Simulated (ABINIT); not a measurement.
**Ca₃SnO: positron calculation (part 1 of 2)**

- system: Ca₃SnO (Pm-3m, 5 atoms in the cell)
- method: Kohn-Sham DFT of a periodic cell, PBE, JTH PAW PBE v2.0, no spin polarisation (ABINIT 10.8.3)

The structure derives from an entry of the Crystallography Open Database.

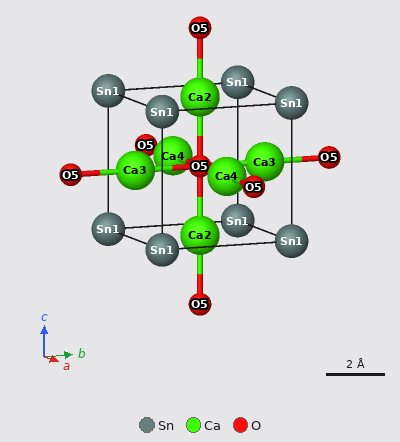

The structure as given in the input (ball-and-stick view of the cell of the calculation, seen slightly off an axis; bonded neighbours outside the cell are drawn too; atoms are numbered from 1 in the order of the input).

**The input**
```
ndtset 2

pp_dirpath "./"
pseudos "Sn.GGA_PBE-JTH.xml, Ca.GGA_PBE-JTH.xml, O.GGA_PBE-JTH.xml"

acell 4.834 4.834 4.834 Angstrom
rprim
     1.0000000000     0.0000000000     0.0000000000
     0.0000000000     1.0000000000     0.0000000000
     0.0000000000     0.0000000000     1.0000000000
ntypat 3
znucl 50 20 8
natom 5
typat 1 2 2 2 3
xred
            0.0            0.0            0.0
            1/2            1/2            0.0
            1/2            0.0            1/2
            0.0            1/2            1/2
            1/2            1/2            1/2

ecut 517.016339 eV
pawecutdg 38.0

ixc 11

nstep 80

iomode 3
prteig 0
prtebands 0
prtwf 0

kptopt1 1
ngkpt1 4 4 4
nshiftk1 1
shiftk1 0.0 0.0 0.0
nband1 30
occopt1 3
tsmear1 0.00183747
tolvrs1 1.0e-10
prtden1 1

positron2 1
ixcpositron2 3
getden2 1
kptopt2 0
nkpt2 1
kpt2 0.0 0.0 0.0
nband2 1
occopt2 2
occ2 1.0
posocc2 1.0
toldfe2 1.0e-7
nline2 10
nnsclo2 2
optforces2 0
optstress2 0
prtden2 0
```

Run on 1 thread of Arm Neoverse V1, 24 GiB of memory available, shared host.

Launched with:
```bash
abinit run.abi > log 2>&1
```

**What the program printed**
```
.Version 10.8.3 of ABINIT
 DATASET    1 : space group Pm -3 m (#221); Bravais cP (primitive cubic)
================================================================================
 Values of the parameters that define the memory need for DATASET  1.
     intxc =       0    ionmov =       0      iscf =      17    lmnmax =      18
     lnmax =       6     mgfft =      36  mpssoang =       3    mqgrid =    3001
     natom =       5  nloc_mem =       2    nspden =       1   nspinor =       1
    nsppol =       1      nsym =      48    n1xccc =       1    ntypat =       3
    occopt =       3   xclevel =       2
       mpw =        3031          nfft =       46656          nkpt =          10
 PAW method is used; the additional fine FFT grid is defined by:
   mgfftf=        54    nfftf =    157464
================================================================================
================================================================================

 DATASET    2 : space group Pm -3 m (#221); Bravais cP (primitive cubic)
================================================================================
 Values of the parameters that define the memory need for DATASET  2.
     intxc =       0    ionmov =       0      iscf =      17    lmnmax =      18
     lnmax =       6     mgfft =      36  mpssoang =       3    mqgrid =    3001
     natom =       5  nloc_mem =       2    nspden =       1   nspinor =       1
    nsppol =       1      nsym =      48    n1xccc =       1    ntypat =       3
    occopt =       2   xclevel =       2
       mpw =        1485          nfft =       46656          nkpt =           1
 PAW method is used; the additional fine FFT grid is defined by:
   mgfftf=        54    nfftf =    157464
================================================================================
================================================================================

--------------------------------------------------------------------------------
------------- Echo of variables that govern the present computation ------------
--------------------------------------------------------------------------------
 -outvars: echo values of preprocessed input variables --------
            acell      9.1349360926E+00  9.1349360926E+00  9.1349360926E+00 Bohr
              amu      1.18710000E+02  4.00780000E+01  1.59994000E+01
             ecut      1.90000000E+01 Hartree
           getden1          0
           getden2          1
              ixc          11
      ixcpositron1          1
      ixcpositron2          3
           jdtset        1    2
           kptopt1          1
           kptopt2          0
         kptrlatt        4    0    0      0    4    0      0    0    4
          kptrlen1     3.65397444E+01
          kptrlen2     3.00000000E+01
            natom           5
            nband1         30
            nband2          1
           ndtset           2
            ngfft          36      36      36
          ngfftdg          54      54      54
             nkpt1         10
             nkpt2          1
            nline1          4
            nline2         10
           nnsclo1          0
           nnsclo2          2
            nstep          80
             nsym          48
           ntypat           3
           occopt1          3
           occopt2          2
        optforces1          2
        optforces2          0
        optstress1          1
        optstress2          0
        pawecutdg      3.80000000E+01 Hartree
         positron1          0
         positron2          1
           prtden1          1
           prtden2          0
        prtebands           0
           prteig           0
            prtwf           0
           shiftk1     0.00000000E+00  0.00000000E+00  0.00000000E+00
           shiftk2     5.00000000E-01  5.00000000E-01  5.00000000E-01
          spgroup         221
           toldfe1     0.00000000E+00 Hartree
           toldfe2     1.00000000E-07 Hartree
           tolvrs1     1.00000000E-10
           tolvrs2     0.00000000E+00
           tsmear1     1.83747000E-03 Hartree
           tsmear2     1.00000000E-02 Hartree
            typat      1  2  2  2  3
           useylm           1
           xangst      0.0000000000E+00  0.0000000000E+00  0.0000000000E+00
                       2.4170000000E+00  2.4170000000E+00  0.0000000000E+00
                       2.4170000000E+00  0.0000000000E+00  2.4170000000E+00
                       0.0000000000E+00  2.4170000000E+00  2.4170000000E+00
                       2.4170000000E+00  2.4170000000E+00  2.4170000000E+00
            xcart      0.0000000000E+00  0.0000000000E+00  0.0000000000E+00
                       4.5674680463E+00  4.5674680463E+00  0.0000000000E+00
                       4.5674680463E+00  0.0000000000E+00  4.5674680463E+00
                       0.0000000000E+00  4.5674680463E+00  4.5674680463E+00
                       4.5674680463E+00  4.5674680463E+00  4.5674680463E+00
             xred      0.0000000000E+00  0.0000000000E+00  0.0000000000E+00
                       5.0000000000E-01  5.0000000000E-01  0.0000000000E+00
                       5.0000000000E-01  0.0000000000E+00  5.0000000000E-01
                       0.0000000000E+00  5.0000000000E-01  5.0000000000E-01
                       5.0000000000E-01  5.0000000000E-01  5.0000000000E-01
            znucl       50.00000   20.00000    8.00000

================================================================================

 chkinp: Checking input parameters for consistency, jdtset=   1.

 chkinp: Checking input parameters for consistency, jdtset=   2.

================================================================================
== DATASET  1 ==================================================================

--- !DatasetInfo
iteration_state: {dtset: 1, }
dimensions: {natom: 5, nkpt: 10, mband: 30, nsppol: 1, nspinor: 1, nspden: 1, mpw: 3031, }
cutoff_energies: {ecut:  19.0, pawecutdg:  38.0, }
electrons: {nelect:   5.00000000E+01, charge:   0.00000000E+00, occopt:   3.00000000E+00, tsmear:   1.83747000E-03, }
meta: {optdriver: 0, ionmov: 0, optcell: 0, iscf: 17, paral_kgb: 0, }
...

 Exchange-correlation functional for the present dataset will be:
  GGA: Perdew-Burke-Ernzerhof functional - ixc=11
  J.P.Perdew, K.Burke, M.Ernzerhof, PRL 77, 3865 (1996)

 Real(R)+Recip(G) space primitive vectors, cartesian coordinates (Bohr,Bohr^-1):
 R(1)=  9.1349361  0.0000000  0.0000000  G(1)=  0.1094698  0.0000000  0.0000000
 R(2)=  0.0000000  9.1349361  0.0000000  G(2)=  0.0000000  0.1094698  0.0000000
 R(3)=  0.0000000  0.0000000  9.1349361  G(3)=  0.0000000  0.0000000  0.1094698
 Unit cell volume ucvol=  7.6228354E+02 bohr^3
 Angles (23,13,12)=  9.00000000E+01  9.00000000E+01  9.00000000E+01 degrees

 Coarse grid specifications (used for wave-functions):

 getcut: wavevector=  0.0000  0.0000  0.0000  ngfft=  36  36  36
         ecut(hartree)=     19.000   => boxcut(ratio)=   2.00842

 Fine grid specifications (used for densities):

 getcut: wavevector=  0.0000  0.0000  0.0000  ngfft=  54  54  54
         ecut(hartree)=     38.000   => boxcut(ratio)=   2.13025

--- Pseudopotential description ------------------------------------------------
- pspini: atom type   1  psp file is ./Sn.GGA_PBE-JTH.xml
 Pseudopotential format is: paw10
 basis_size (lnmax)=  6 (lmn_size= 18), orbitals=   0   0   1   1   2   2
 Spheres core radius: rc_sph= 2.51086398
 Shapefunction is BESSEL type: shapef(r,l)=aa(1,l)*jl(q(1,l)*r)+aa(2,l)*jl(q(2,l)*r)
 Radius for shape functions =  1.40702157
 Compensation charge density is not taken into account in XC energy/potential

- pspini: atom type   2  psp file is ./Ca.GGA_PBE-JTH.xml
 Pseudopotential format is: paw10
 basis_size (lnmax)=  6 (lmn_size= 18), orbitals=   0   0   1   1   2   2
 Spheres core radius: rc_sph= 1.91415326
 Shapefunction is SIN type: shapef(r)=[sin(pi*r/rshp)/(pi*r/rshp)]**2
 Radius for shape functions =  1.70813664
 Compensation charge density is not taken into account in XC energy/potential

- pspini: atom type   3  psp file is ./O.GGA_PBE-JTH.xml
 Pseudopotential format is: paw10
 basis_size (lnmax)=  4 (lmn_size=  8), orbitals=   0   0   1   1
 Spheres core radius: rc_sph= 1.41465230
 Shapefunction is SIN type: shapef(r)=[sin(pi*r/rshp)/(pi*r/rshp)]**2
 Radius for shape functions =  1.20231231
 Compensation charge density is not taken into account in XC energy/potential

   3.94937359E+03                                ecore*ucvol(ha*bohr**3)
--------------------------------------------------------------------------------

================================================================================

--- !BeginCycle
iteration_state: {dtset: 1, }
solver: {iscf: 17, nstep: 80, nline: 4, wfoptalg: 10, }
tolerances: {tolvrs: 1.00E-10, }
...

     iter   Etot(hartree)      deltaE(h)  residm     nres2
 ETOT  1  -197.02781108339    -1.970E+02 2.498E-01 1.438E+01
 ETOT  2  -197.22768782772    -1.999E-01 2.851E-02 8.091E+00
 ETOT  3  -197.21745243600     1.024E-02 1.594E-02 7.226E-01
 ETOT  4  -197.21685551124     5.969E-04 1.004E-02 2.066E-01
 ETOT  5  -197.21672205700     1.335E-04 1.016E-02 1.945E-02
 ETOT  6  -197.21674148245    -1.943E-05 2.054E-03 6.818E-03
 ETOT  7  -197.21672454205     1.694E-05 2.026E-03 2.836E-04
 ETOT  8  -197.21672429508     2.470E-07 6.967E-04 2.452E-06
 ETOT  9  -197.21672432325    -2.817E-08 3.815E-04 1.729E-06
 ETOT 10  -197.21672432244     8.086E-10 4.264E-04 5.568E-07
 ETOT 11  -197.21672432124     1.199E-09 2.364E-04 1.086E-08
 ETOT 12  -197.21672432129    -4.744E-11 3.579E-04 3.691E-10
 ETOT 13  -197.21672432129    -3.666E-12 1.717E-04 3.259E-10
 ETOT 14  -197.21672432129     5.684E-14 3.199E-04 8.065E-12

 At SCF step   14       nres2   =  8.06E-12 < tolvrs=  1.00E-10 =>converged.

 Cartesian components of stress tensor (hartree/bohr^3)
  sigma(1 1)=  4.65415118E-06  sigma(3 2)=  0.00000000E+00
  sigma(2 2)=  4.65415118E-06  sigma(3 1)=  0.00000000E+00
  sigma(3 3)=  4.65415118E-06  sigma(2 1)=  0.00000000E+00

--- !ResultsGS
iteration_state: {dtset: 1, }
comment   : Summary of ground state results
lattice_vectors:
- [  9.1349361,   0.0000000,   0.0000000, ]
- [  0.0000000,   9.1349361,   0.0000000, ]
- [  0.0000000,   0.0000000,   9.1349361, ]
lattice_lengths: [   9.13494,    9.13494,    9.13494, ]
lattice_angles: [ 90.000,  90.000,  90.000, ] # degrees, (23, 13, 12)
lattice_volume:   7.6228354E+02
convergence: {deltae:  5.684E-14, res2:  8.065E-12, residm:  3.199E-04, diffor: null, }
etotal    :  -1.97216724E+02
entropy   :   0.00000000E+00
fermie    :   2.37943724E-01
cartesian_stress_tensor: # hartree/bohr^3
- [  4.65415118E-06,   0.00000000E+00,   0.00000000E+00, ]
- [  0.00000000E+00,   4.65415118E-06,   0.00000000E+00, ]
- [  0.00000000E+00,   0.00000000E+00,   4.65415118E-06, ]
pressure_GPa:  -1.3693E-01
xred      :
- [  0.0000E+00,   0.0000E+00,   0.0000E+00, Sn]
- [  5.0000E-01,   5.0000E-01,   0.0000E+00, Ca]
- [  5.0000E-01,   0.0000E+00,   5.0000E-01, Ca]
- [  0.0000E+00,   5.0000E-01,   5.0000E-01, Ca]
- [  5.0000E-01,   5.0000E-01,   5.0000E-01,  O]
cartesian_forces: # hartree/bohr
- [ -0.00000000E+00,  -0.00000000E+00,  -0.00000000E+00, ]
- [ -0.00000000E+00,  -0.00000000E+00,  -0.00000000E+00, ]
- [ -0.00000000E+00,  -0.00000000E+00,  -0.00000000E+00, ]
- [ -0.00000000E+00,  -0.00000000E+00,  -0.00000000E+00, ]
- [ -0.00000000E+00,  -0.00000000E+00,  -0.00000000E+00, ]
force_length_stats: {min:   0.00000000E+00, max:   0.00000000E+00, mean:   0.00000000E+00, }
...

 Integrated electronic density in atomic spheres:
 ------------------------------------------------
 Atom  Sphere_radius  Integrated_density
    1        2.51086         12.00436148
    2        1.91415          7.43522493
    3        1.91415          7.43522493
    4        1.91415          7.43522493
    5        1.41465          4.53113023

================================================================================

 ----iterations are completed or convergence reached----

 Mean square residual over all n,k,spin=   21.164E-07; max=  31.994E-05
 reduced coordinates (array xred) for    5 atoms
       0.000000000000      0.000000000000      0.000000000000
       0.500000000000      0.500000000000      0.000000000000
       0.500000000000      0.000000000000      0.500000000000
       0.000000000000      0.500000000000      0.500000000000
       0.500000000000      0.500000000000      0.500000000000
 rms dE/dt=  0.0000E+00; max dE/dt=  0.0000E+00; dE/dt below (all hartree)
    1       0.000000000000      0.000000000000      0.000000000000
    2       0.000000000000      0.000000000000      0.000000000000
    3       0.000000000000      0.000000000000      0.000000000000
    4       0.000000000000      0.000000000000      0.000000000000
    5       0.000000000000      0.000000000000      0.000000000000

 cartesian coordinates (angstrom) at end:
    1      0.00000000000000     0.00000000000000     0.00000000000000
    2      2.41700000000000     2.41700000000000     0.00000000000000
    3      2.41700000000000     0.00000000000000     2.41700000000000
    4      0.00000000000000     2.41700000000000     2.41700000000000
    5      2.41700000000000     2.41700000000000     2.41700000000000

 cartesian forces (hartree/bohr) at end:
    1     -0.00000000000000    -0.00000000000000    -0.00000000000000
    2     -0.00000000000000    -0.00000000000000    -0.00000000000000
    3     -0.00000000000000    -0.00000000000000    -0.00000000000000
    4     -0.00000000000000    -0.00000000000000    -0.00000000000000
    5     -0.00000000000000    -0.00000000000000    -0.00000000000000
 frms,max,avg= 0.0000000E+00 0.0000000E+00   0.000E+00  0.000E+00  0.000E+00 h/b
```

The ABINIT run behind this (5 atoms in its input) took 38 s of wall time on one thread of Arm Neoverse V1. The machine was shared with other jobs.
